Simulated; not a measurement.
**Lattice dynamics of HfO2 (Fm-3m)**

The cell of HfO2 (Fm-3m) is at rest. What are its phonons? After the zone centre comes a 4×4×4 q mesh on a 8×8×8 k mesh.

Main program and level: unnamed code; DFT PBEsol, scalar-relativistic, plane waves, PAW; PAW set soft_1.

### Step 1. The starting structure

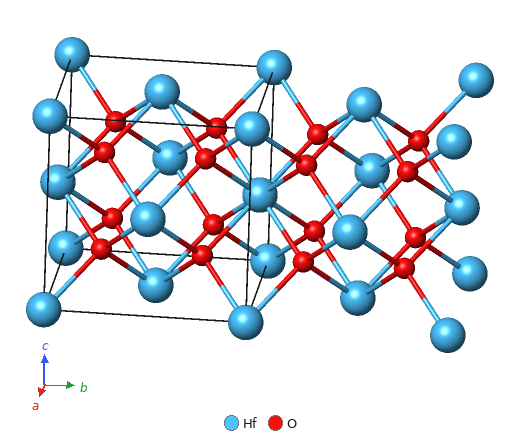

Start, viewed slightly off an axis; hafnium blue, oxygen red. 1×2×1 cells are drawn. This picture shows the conventional cell, with its axes. Some periodic images of atoms are drawn too.

### Step 2. Modes at Γ

The cell comes from relaxations at this level that are not shown. The zone centre comes first: it holds the modes that light can see, as far as symmetry allows. The response to a homogeneous field gives the Born charges and the dielectric tensor.

The input, input.yaml:

```yaml
crystal:
  lattice:
    - [0.0, 2.5222544473, 2.5222544473]
    - [2.5222544473, 0.0, 2.5222544473]
    - [2.5222544473, 2.5222544473, 0.0]
  atoms:
    - { symbol: Hf, position: [0.0, 0.0, 0.0] }
    - { symbol: O, position: [0.25, 0.25, 0.25] }
    - { symbol: O, position: [0.75, 0.75, 0.75] }
kpoints:
  mp_grid: { grid: [8, 8, 8] }
hamiltonian:
  xc: pbesol
  pseudopotentials: { kind: paw, paw: { folder: soft_1 }, xc_functional: pbe }
scf:
  occupations: { method: fixed }
output:
  eigenvalues: true
phonons:
  method: dfpt
  dielectric: true
  rigid_motions: translations
```

Launch:

```console
> dft run input.yaml --threads 4 --pin off --max-ram 16384MiB --backend cpu --events-out ev --progress --plain --runs-dir out
```

Numbers of over 12 decimals in the logs are rounded to 6 here.

Log:

```text
Engine: dft, x86_64-unknown-linux-gnu
Pseudopotentials: kind: paw
Pseudopotential: Hf, paw, valence charge 26, recommended cutoff 420 eV (normal), soft_1/Hf.paw
Pseudopotential: O, paw, valence charge 6, recommended cutoff 420 eV (normal), soft_1/O.paw
Functional definition: PBEsol
  exchange = pbesol_x
  correlation = pbesol_c
Crystal: 3 atoms, lattice volume = 32.092 Å³
Basis set: ecut = 420 eV, 609 PW (Γ), exchange–correlation on 48×48×48 points (8 copies of the dense FFT grid, shifted against one another)
Bands: 23, of which v1, the nominal top of the filled ones, is band 19 counted from 1 (18 counted from 0)
Symmetry: 48 space group operations
k-points: 95 of 512 (irreducible under 4 space group operations, time reversal used)
Non-local potential: Hf, projectors of the file, l = 0: 3, l = 1: 2, l = 2: 2, l = 3: 3
Non-local potential: O, projectors of the file, l = 0: 2, l = 1: 2, l = 2: 1
PAW form: soft (Blöchl's): semilocal exchange-correlation on the pseudo side does not see the compensation charge
PAW frozen core: Hf, regenerated for the run's functional, and the local potential with it (the file was generated under x = pbe(κ = 0.804, μ = 0.219515), c = pbe(β = 0.066725))
PAW frozen core: O, regenerated for the run's functional, and the local potential with it (the file was generated under x = pbe(κ = 0.804, μ = 0.219515), c = pbe(β = 0.066725))
PAW one-centre angular grid: Hf, 590 points (default); XC on 64 Gauss nodes
PAW one-centre angular grid: O, 110 points (default); XC on 64 Gauss nodes
Initial density: superposition of atomic densities (chi_scale 0.1, normalization cell, long waves kept (reshape's long-wave potential 0.00 eV rms))
Initial wavefunctions: pseudopotential atomic-orbital guess
Functional: x = pbesol(κ = 0.804, μ = 0.123457), c = pbesol(β = 0.046)
SCF iter   1: F=—  HF=-16726.434852 eV  |F-HF|=—  |Δ(HF+E_count)|=         —  Δρ=9.04e-2  dr2=1.92e0  ethr=3.10e-3  ⟨swp⟩=4.1  Hψ=7191  notcnv=0  defer=182
preconditioner: auto → none  [insulator: Δε(μ)=3.042 eV  Ē_g=19.280 eV  n_scr=14 (ndim 8)  ℏωp=39.3 eV  f_vac=0.001  ε∞_Penn≈5.2]
SCF iter   2: F=—  HF=-16725.940838 eV  |F-HF|=—  |Δ(HF+E_count)|=   4.94e-1  Δρ=3.78e-2  dr2=4.01e-1  ethr=3.10e-3  ⟨swp⟩=2.1  Hψ=5125  notcnv=0  defer=164
SCF iter   3: F=—  HF=-16725.863011 eV  |F-HF|=—  |Δ(HF+E_count)|=   7.78e-2  Δρ=2.62e-2  dr2=1.15e-1  ethr=1.06e-3  ⟨swp⟩=2.0  Hψ=3799  notcnv=0  defer=190
SCF iter   4: F=—  HF=-16725.847043 eV  |F-HF|=—  |Δ(HF+E_count)|=   1.60e-2  Δρ=6.16e-3  dr2=4.86e-3  ethr=3.03e-4  ⟨swp⟩=2.4  Hψ=3746  notcnv=0  defer=190
SCF iter   5: F=—  HF=-16725.850484 eV  |F-HF|=—  |Δ(HF+E_count)|=   3.44e-3  Δρ=2.74e-3  dr2=8.73e-4  ethr=1.28e-5  ⟨swp⟩=2.0  Hψ=4406  notcnv=0  defer=190
SCF iter   6: F=—  HF=-16725.850658 eV  |F-HF|=—  |Δ(HF+E_count)|=   1.74e-4  Δρ=2.99e-4  dr2=1.02e-5  ethr=2.30e-6  ⟨swp⟩=2.0  Hψ=3622  notcnv=0  defer=188
SCF iter   7: F=—  HF=-16725.850662 eV  |F-HF|=—  |Δ(HF+E_count)|=   4.05e-6  Δρ=3.03e-5  dr2=2.47e-7  ethr=2.68e-8  ⟨swp⟩=2.5  Hψ=3828  notcnv=0
SCF iter   8: F=—  HF=-16725.850658 eV  |F-HF|=—  |Δ(HF+E_count)|=   4.23e-6  Δρ=2.99e-6  dr2=9.14e-10  ethr=6.49e-10  ⟨swp⟩=2.2  Hψ=3963  notcnv=0
SCF iter   9: F=—  HF=-16725.850658 eV  |F-HF|=—  |Δ(HF+E_count)|=   1.77e-9  Δρ=7.91e-7  dr2=1.30e-10  ethr=1.00e-12  ⟨swp⟩=8.7  Hψ=15442  notcnv=0
SCF iter  10: F=-16725.850658 eV  HF=-16725.850658 eV  |F-HF|=3.64e-12  |Δ(HF+E_count)|=  1.46e-11  Δρ=2.86e-8  dr2=1.48e-13  ethr=1.00e-12  ⟨swp⟩=6.4  Hψ=11083  notcnv=0
SCF 1 converged in 10 iterations: F = -16725.850658 eV  dr2 = 1.48e-13
  greatest PAW one-centre occupation: 0.999 electrons in one spin orbital (limit 2), on the Hf atom at site 0 (counted from 0), in its partial waves of l = 3
DFPT response loops at Γ: preconditioner auto → none (the input reference at scf.mixing.eps_inf says where Resta's filter doesn't serve); β = 0.50; Broyden in place of MSR1
SCF converged after 10 iterations
Free energy (F): -16725.850658 eV
Harris-Foulkes:  -16725.850658 eV  (|F-HF|=3.64e-12)
Internal energy: -16725.850658 eV  (E = F + TS)
E sigma→0 (E₀):  -16725.850658 eV
Fermi energy:    14.968269 eV
--- Per-component energies (eV) ---
  E_band       = 13.590479
  E_kinetic    = 742.637764
  E_local      = -6935.921469  (includes V_loc(G=0)·N_el)
  E_nonlocal   = 176.432282
  E_hartree    = 3309.387728
  E_xc         = -406.039449
  E_vxc        = -436.286848  (∫ρ·V_xc dr)
  E_paw        = -7892.721859  (= ΣΔE_a)
  E_vpaw       = -152.048430  (= ΣTr[D̂ρ^β])
  E_aug_tail   = 0.001713  (compensation charges beyond the density's cutoff)
  E_ewald      = -5720.949000
  E_core_change = 1.321632  (= ΣΔE_core)
  E_smearing   = -0.000000  (= −TS)
  E_closure    = -0.000000  (closes the sum)
  Σ components = -16725.850658   (vs F -16725.850658, Δ=0.00e0)
--- Band table (eV; the first three rows and the last of 95) ---
  k-point 0: bands = [... 15 lower, 9.4160, 14.3343, 14.3343, 14.3343, 18.7760, 18.7760, 20.6746, 25.5706]
  k-point 1: bands = [... 15 lower, 9.8688, 13.8622, 14.0325, 14.0325, 19.0822, 19.0822, 21.2893, 24.8262]
  k-point 2: bands = [... 15 lower, 10.8976, 12.9268, 13.4935, 13.4935, 19.5348, 19.5348, 21.9327, 24.2584]
  k-point 94: bands = [... 15 lower, 12.3103, 12.3103, 13.4790, 14.7536, 19.7374, 20.1012, 22.1286, 22.1286]
--- Phonons (Γ-DFPT): 2 representative perturbations + reference, on 95 of 512 k-points (Σ response iterations 9) ---
  k mesh reduced under 4 symmetry operations, with k and −k counted as one. Each operation leaves every solved perturbation unchanged. A smaller set is not considered because the run solves the response to a homogeneous field
  ASR residual: 8.797e-6 → 0.000e0 eV/Å²; symmetrization residual: 5.788e-7 eV/Å²
  ASR residual per site (eV/Å²): 8.80e-6 6.17e-6 6.17e-6
  Γ frequencies (cm⁻¹): 0.00 0.00 0.00 236.31 236.31 236.31 580.25 580.25 580.25
  ε∞ (high-frequency dielectric tensor):
        5.379544    -0.000000     0.000000
        0.000000     5.379544     0.000000
        0.000000    -0.000000     5.379544
  ε⁰ (static dielectric tensor: ions relaxed, cell fixed):
       36.696779     0.000000     0.000000
        0.000000    36.696779    -0.000000
        0.000000    -0.000000    36.696779
  ε⁰ − ε∞ (ionic part):
       31.317235     0.000000     0.000000
        0.000000    31.317235    -0.000000
        0.000000    -0.000000    31.317235
  softest optical mode at Γ: 236.31 cm⁻¹; the repairs (sum rule, projections) moved no ω² at Γ by more than (0.44 cm⁻¹)²
  Born effective charges Z* (e; rows j = field, columns β = displacement):
    site 0:
         5.56318   -0.00000    0.00000
         0.00000    5.56318    0.00000
        -0.00000   -0.00000    5.56318
    site 1:
        -2.78159    0.00000   -0.00000
        -0.00000   -2.78159    0.00000
        -0.00000    0.00000   -2.78159
    site 2:
        -2.78159    0.00000   -0.00000
         0.00000   -2.78159   -0.00000
         0.00000    0.00000   -2.78159
  Z* charge neutrality: 9.261e-6 e pre-enforcement
  k-mesh period / interband length: 28.5 Å / 1.37 Å = 20.90 at k = (0.0000, 0.0000, 0.0000), direct gap 4.442 eV — 14 or more, which is no proof of convergence
  optical modes at Γ without the LO–TO term, one row a degenerate level:
      ω (cm⁻¹)  modes    IR ((D/Å)²/amu)
        236.31      3            78.9444
        580.25      3             0.0000
  optical modes at Γ + LO–TO along q̂ = [1.0000, 0.0000, 0.0000]:
      ω (cm⁻¹)  modes    IR ((D/Å)²/amu)
        236.31      2            52.6296
        580.25      3             0.0000
        617.21      1            26.3148
  optical modes at Γ + LO–TO along q̂ = [0.0000, 1.0000, 0.0000]:
      ω (cm⁻¹)  modes    IR ((D/Å)²/amu)
        236.31      2            52.6296
        580.25      3             0.0000
        617.21      1            26.3148
  optical modes at Γ + LO–TO along q̂ = [0.0000, 0.0000, 1.0000]:
      ω (cm⁻¹)  modes    IR ((D/Å)²/amu)
        236.31      2            52.6296
        580.25      3             0.0000
        617.21      1            26.3148
```

Wall time 6.4 s (4 threads of Intel Xeon 6975P-C (Granite Rapids), shared host); peak memory 0.64 GiB; 22 s of CPU time.

This step gave:

| Quantity | Value |
| --- | --- |
| gap on the k-mesh | 3.688 eV |
| volume per atom | 10.70 Å³ |
| sum-rule residual before enforcement | 8.80e-6 eV/Å² |
| miss of the charge sum rule | 9.26e-6 e |
| point group | m-3m |
| highest optical mode at the zone centre (no LO-TO term) | 580.2 cm⁻¹ |
| lowest optical zone-centre mode | 236.3 cm⁻¹ |
| mean high-frequency dielectric constant | 5.380 |
| largest Born charge (third of the trace) | 5.563 e |
| mean static dielectric constant | 36.70 |
| top of the zone-centre spectrum with the field | 617.2 cm⁻¹ |

Without the LO-TO term. Patterns of degenerate modes are one choice out of their space. Modes at Γ, with each element's share of the kinetic energy:

```tsv
mode	frequency (cm⁻¹)	symmetry	Hf %	O %
1	0.0	acoustic	85	15
2	0.0	acoustic	85	15
3	0.0	acoustic	85	15
4	236.3	T1u	15	85
5	236.3	T1u	15	85
6	236.3	T1u	15	85
7	580.2	T2g	0	100
8	580.2	T2g	0	100
9	580.2	T2g	0	100
```

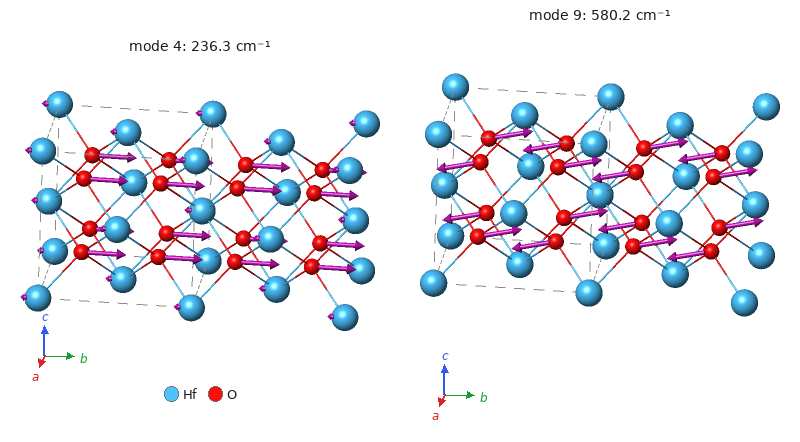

Displacement patterns of modes 4 and 9 at Γ; arrows are exaggerated. 1×2×1 conventional cells are drawn. Some periodic images of atoms are drawn too.

Optical modes at the zone centre, without and with the macroscopic field of the longitudinal modes; each column is sorted by frequency, so a row need not hold one and the same mode. Modes with and without the field, by row:

```tsv
rank among optical modes	no field (cm⁻¹)	q along (1, 0, 0) (cm⁻¹)
1	236.3	236.3
2	236.3	236.3
3	236.3	580.2
4	580.2	580.2
5	580.2	580.2
6	580.2	617.2
```

Born charge (rows field, columns displacement) (e), principal values of the symmetric part by kind of site:

```tsv
atom	atoms with these values	low	middle	high	mean
Hf1	1	5.56	5.56	5.56	5.56
O2	2	-2.78	-2.78	-2.78	-2.78
```

In full for Hf1:

```
5.56 0.00 0.00
0.00 5.56 0.00
0.00 0.00 5.56
```

High-frequency dielectric tensor:

```
5.38 0.00 0.00
0.00 5.38 0.00
0.00 0.00 5.38
```

Static dielectric tensor (ions relaxed, fixed cell):

```
36.70  0.00  0.00
 0.00 36.70  0.00
 0.00  0.00 36.70
```

Transverse modes. Lines of the infrared spectrum (strongest = 100):

```tsv
position (cm⁻¹)	label	relative intensity
236	T1u	100
580	T2g	0.0
```

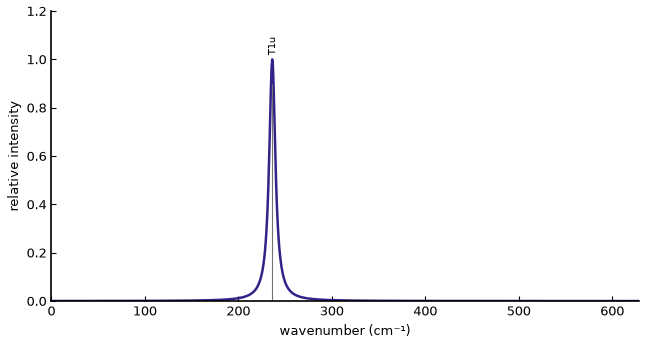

The infrared spectrum, broadened with Lorentzians of width 8 cm⁻¹; bars mark the lines.

Before it was imposed, the acoustic sum rule was missed by 8.8e-6 eV/Å² and the charge sum rule by 9.3e-6 e. Small misses are needed for a sound result but don't prove that mesh and cutoff are converged. The lowest optical mode is real, 236 cm⁻¹.

### Step 3. Phonons on a q mesh

Stability and thermal properties need the whole zone. Linear response on a 4×4×4 q mesh gives force constants as far as a supercell of that size would, and the tensors from the zone-centre run are typed in so that the long-range dipole term is interpolated apart.

input.yaml, the sections that differ from step 2:

```yaml
phonons:
  method: dfpt
  qmesh: [4, 4, 4]
  temperatures: { t_max: 1000, t_step: 50 }
  qpath:
    path:
      - [[0.0, 0.0, 0.0], [0.5, 0.0, 0.5], [0.625, 0.25, 0.625]]
      - [[0.375, 0.375, 0.75], [0.0, 0.0, 0.0], [0.5, 0.5, 0.5], [0.5, 0.25, 0.75], [0.5, 0.0, 0.5]]
    npoints: 10
  non_analytic_term:
    high_frequency_dielectric_tensor: [[5.3795, 0.0, 0.0], [0.0, 5.3795, 0.0], [0.0, 0.0, 5.3795]]
    born_effective_charges:
      - { species: Hf, tensor: [[5.5632, 0.0, 0.0], [0.0, 5.5632, 0.0], [0.0, 0.0, 5.5632]] }
      - { species: O, tensor: [[-2.7816, 0.0, 0.0], [0.0, -2.7816, 0.0], [0.0, 0.0, -2.7816]] }
      - { species: O, tensor: [[-2.7816, 0.0, 0.0], [0.0, -2.7816, 0.0], [0.0, 0.0, -2.7816]] }
    source: "zone-centre run at this cell"
# crystal, kpoints, hamiltonian, scf, output: as in step 2
```

Log:

```text
Warning: phonons: the dynamical matrix that this run interpolates holds no multipole term above the dipole-dipole one, and a site of this crystal is no centre of inversion, so its interpolated transverse optical and acoustic branches and sound speeds can stay off near Gamma, and the density of states and the thermodynamics with them. What a run solves at a wave vector of phonons.qpoints, Gamma apart, where the deck admits one, is free of this, and under fd what a larger phonons.supercell samples
[...]
Crystal: 3 atoms, lattice volume = 32.092 Å³
Basis set: ecut = 420 eV, 609 PW (Γ), exchange–correlation on 48×48×48 points (8 copies of the dense FFT grid, shifted against one another)
Bands: 23, of which v1, the nominal top of the filled ones, is band 19 counted from 1 (18 counted from 0)
Symmetry: 48 space group operations
k-points: 29 of 512
[...]
SCF iter   1: F=—  HF=-16726.434850 eV  |F-HF|=—  |Δ(HF+E_count)|=         —  Δρ=9.04e-2  dr2=1.92e0  ethr=3.10e-3  ⟨swp⟩=4.2  Hψ=2195  notcnv=0  defer=56
[...]
SCF iter  10: F=-16725.850658 eV  HF=-16725.850658 eV  |F-HF|=3.64e-12  |Δ(HF+E_count)|=  2.55e-11  Δρ=4.01e-8  dr2=3.17e-13  ethr=1.00e-12  ⟨swp⟩=6.7  Hψ=4426  notcnv=0
SCF 1 converged in 10 iterations: F = -16725.850658 eV  dr2 = 3.17e-13
[...]
NSCF: frozen V_eff on 29 k-points
[...]
DFPT response loops at q = (0, 0, 0) (fractional): preconditioner auto → none (the input reference at scf.mixing.eps_inf says where Resta's filter doesn't serve); β = 0.50; Broyden in place of MSR1
[...]
SCF converged after 10 iterations
Free energy (F): -16725.850658 eV
[...]
Internal energy: -16725.850658 eV  (E = F + TS)
E sigma→0 (E₀):  -16725.850658 eV
Fermi energy:    14.968269 eV
[...]
--- Band table (eV; the first three rows and the last of 29) ---
  k-point 0: bands = [... 15 lower, 9.4160, 14.3343, 14.3343, 14.3343, 18.7760, 18.7760, 20.6746, 25.5706]
  k-point 1: bands = [... 15 lower, 9.8688, 13.8622, 14.0325, 14.0325, 19.0822, 19.0822, 21.2893, 24.8262]
  k-point 2: bands = [... 15 lower, 10.8976, 12.9268, 13.4935, 13.4935, 19.5348, 19.5348, 21.9327, 24.2584]
  k-point 28: bands = [... 15 lower, 12.3103, 12.3103, 13.4790, 14.7536, 19.7374, 20.1012, 22.1286, 22.1286]
--- Phonons (Γ-DFPT): 2 representative perturbations + reference (Σ response iterations 7) ---
  ASR residual: 1.718e-5 → 0.000e0 eV/Å²; symmetrization residual: 1.002e-7 eV/Å²
  ASR residual per site (eV/Å²): 9.07e-6 1.72e-5 1.72e-5
  Γ frequencies (cm⁻¹): 0.00 0.00 0.00 236.31 236.31 236.31 580.25 580.25 580.25
--- Phonons (arbitrary-q DFPT): 8 irreducible q on the 4×4×4 mesh ---
  q = [0.0000, 0.0000, 0.0000] (star 1, of the zone-centre solve; hermiticity 1.77e-8, symmetrization 4.38e-12): -0.00 -0.00 0.00 236.31 236.31 236.31 580.25 580.25 580.25
  q = [0.0000, 0.0000, 0.2500] (star 8, 2 solved perturbations on 288 of 512 k-point pairs; hermiticity 6.62e-8, symmetrization 3.13e-10): 77.05 77.05 146.63 320.26 320.26 537.52 555.52 555.52 605.68
[...]
q = [0.0000, 0.2500, 0.2500] (star 6, 4 solved perturbations in 528 linear systems a pass and spin channel, the states on 164 of 512 k-point pairs; hermiticity 1.74e-8, symmetrization 4.26e-9): 75.55 75.55 197.30 251.79 251.79 432.80 574.77 574.77 653.79
[...]
sum rule: each row above includes the acoustic sum rule's correction from the zone centre's row sums; it moved no ω² by more than (0.54 cm⁻¹)²
  mesh force constants: q→R imaginary residual 5.83e-18; ASR residual 1.718e-5 → 0.000e0 eV/Å²; symmetrization residual 7.994e-15 eV/Å²
  interpolated dispersion: 63 rows × 9 modes
  density of states and harmonic sums: on the 24×24×24 q-mesh, interpolated from the force constants of a 4×4×4 supercell (with the dipole–dipole term of supplied tensors)
  largest difference from the sums on the solved wave vectors: F 2.12e-2 eV, S 2.83e-5 and C_V 7.70e-6 eV/K
  zero-point energy: 0.193379 eV/cell   skipped modes (ω ≤ 0): 54, of them read as no rigid motion or as one in doubt: 51 (1.057e-1 modes/cell left out, lowest -220.62 cm⁻¹)   left out of the sums: 1.18e-2 of the cell's modes: C_V's classical limit lies that fraction below 3 k_B per atom; for a crystal, a wire or a layer, F and S can be off by more, and a phonons.interpolated_qmesh denser along its periods is the remedy for the sampling
```

Run time: 60 s. Hardware: 4 threads; peak memory 1.3 GiB.

This step gave:

- sum-rule residual before enforcement: 1.72e-5 eV/Å²
- lowest frequency on the path: -220.6 cm⁻¹
- highest frequency on the path or at a solved wavevector: 691.1 cm⁻¹
- lowest mode on the q mesh (acoustic modes at Γ apart): -220.6 cm⁻¹

Frequencies (cm⁻¹) solved at each irreducible wavevector; negative means imaginary. Frequencies by wavevector, by row:

```tsv
q in reciprocal lattice units	star	mode 1	mode 2	mode 3	mode 4	mode 5	mode 6	mode 7	mode 8	mode 9
0 0 0	1	0	0	0	236.3	236.3	236.3	580.2	580.2	580.2
0 0 0.25	8	77	77	146.6	320.3	320.3	537.5	555.5	555.5	605.7
0 0 -0.5	4	88.3	88.3	193	403.1	403.1	499.7	515.8	515.8	588.8
0 0.25 0.25	6	75.5	75.5	197.3	251.8	251.8	432.8	574.8	574.8	653.8
0 0.25 -0.5	24	92	124.5	190.8	265.2	344	351	543	568	655.1
0 0.25 -0.25	12	89.3	118.5	190.4	220.6	424.7	455.4	477.9	583.6	629.9
0 -0.5 -0.5	3	-220.6	96.6	96.6	254.6	307.9	307.9	560.5	560.5	691.1
0.25 -0.5 -0.25	6	-30.9	100.1	185.9	185.9	238.8	464.1	464.1	601.9	664.1
```

Interpolated from a 4×4×4 q mesh, with the LO-TO term (at Γ the limit along the path; where Γ stands inside the path, tables give the limit on arrival). Phonon branches along the path, in cm⁻¹:

```tsv
point	branch 1	branch 2	branch 3	branch 4	branch 5	branch 6	branch 7	branch 8	branch 9
Γ	0	0	0	236	236	580	580	580	617
X	-221	97	97	255	308	308	560	560	691
U	-88	92	151	214	329	371	535	572	672
jump to K	-88	92	151	214	329	371	535	572	672
Γ	0	0	0	236	236	580	580	580	617
L	88	88	193	403	403	500	516	516	589
W	-31	100	186	186	239	464	464	602	664
X	-221	97	97	255	308	308	560	560	691
```

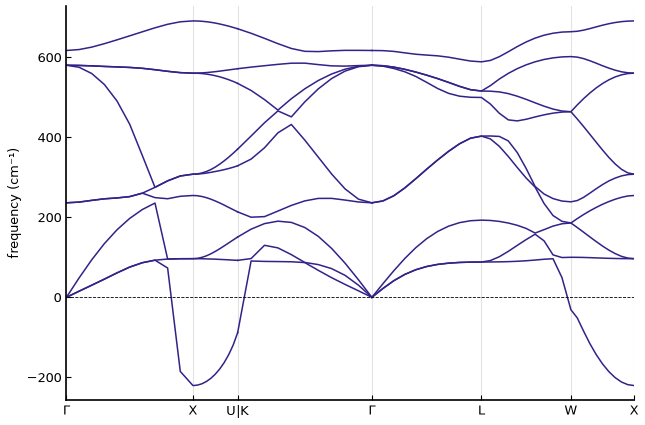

Phonon branches along the path.

The phonon density of states has structure finer than the step of the table below, so its rows give means over 50 cm⁻¹, whole bins alone (the curve runs from -225 to 695 cm⁻¹). Peaks (cm⁻¹: height): 95.0: 0.0641, 185.0: 0.0290, 575.0: 0.0462, 615.0: 0.0142.

Tetrahedra on a 24×24×24 mesh, mean over bins of 10 cm-1. Interpolated from a 4×4×4 q mesh. Phonon density of states against wavenumber; means over each step:

```tsv
wavenumber (cm⁻¹)	phonon density of states (1/cm⁻¹/cell)
-200	3.2e-4
-150	6.0e-4
-100	5.5e-4
-50	4.3e-4
0	5.8e-4
50	0.00442
100	0.0307
150	0.0108
200	0.0152
250	0.0129
300	0.0124
350	0.0100
400	0.00987
450	0.00797
500	0.0112
550	0.0207
600	0.0169
650	0.0127
```

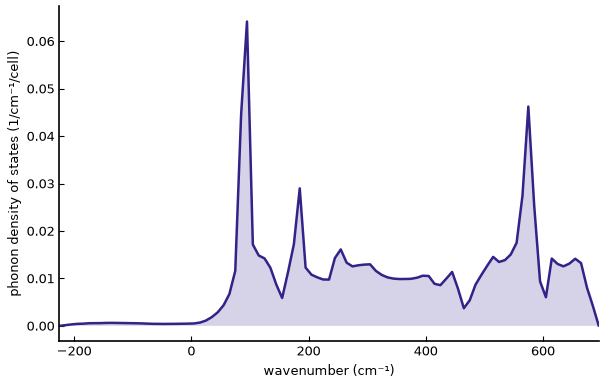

Phonon density of states, plotted against wavenumber.

The partial phonon density of states has structure finer than the step of the table below, so its rows give means over 100 cm⁻¹, whole bins alone (the curve runs from -226 to 721 cm⁻¹). Peaks (cm⁻¹: height): Hf 89.9: 0.0552, 185.2: 0.0205; O 256.7: 0.0132, 572.3: 0.0375, 655.7: 0.0137.

Phonopy on the run's constants, 19x19x19 mesh, Gaussian sigma 6.8 cm-1. Interpolated from a 4×4×4 q mesh. Partial phonon density of states against wavenumber; means over each step; values in 1/cm⁻¹/cell:

```tsv
wavenumber (cm⁻¹)	Hf	O
-100	2.3e-5	5.4e-4
0	4.6e-4	3.6e-4
100	0.0184	0.00140
200	0.00992	0.00334
300	7.0e-4	0.0114
400	1.7e-4	0.00965
500	3.5e-5	0.0108
600	2.5e-4	0.0182
```

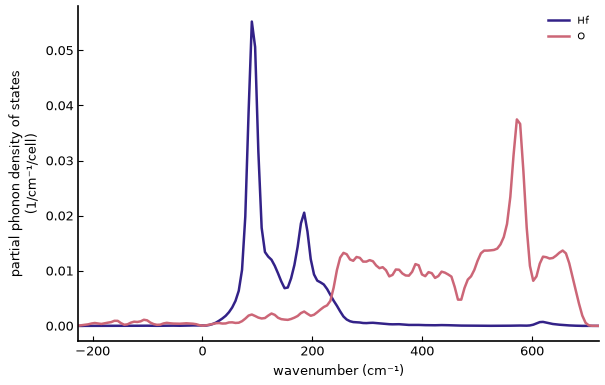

Partial phonon density of states against wavenumber.

Symmetry leaves 8 wavevectors to solve. The lowest mode among them, the acoustic zeros apart, lies at q = (0, -0.5, -0.5) and is imaginary, 220.6i cm⁻¹, so the energy falls along it.

(Part 1 of 2 ends here.)

[Logs are printed without paths, hosts, clocks, repeated set-up lines and the standing remarks that a program may print on its own settings, such as how far it seeks lower states.]

[Hosts, paths, dates, database ids (printed as entryN), source tags and the programs' standing remarks are cut or masked in the printed files.]
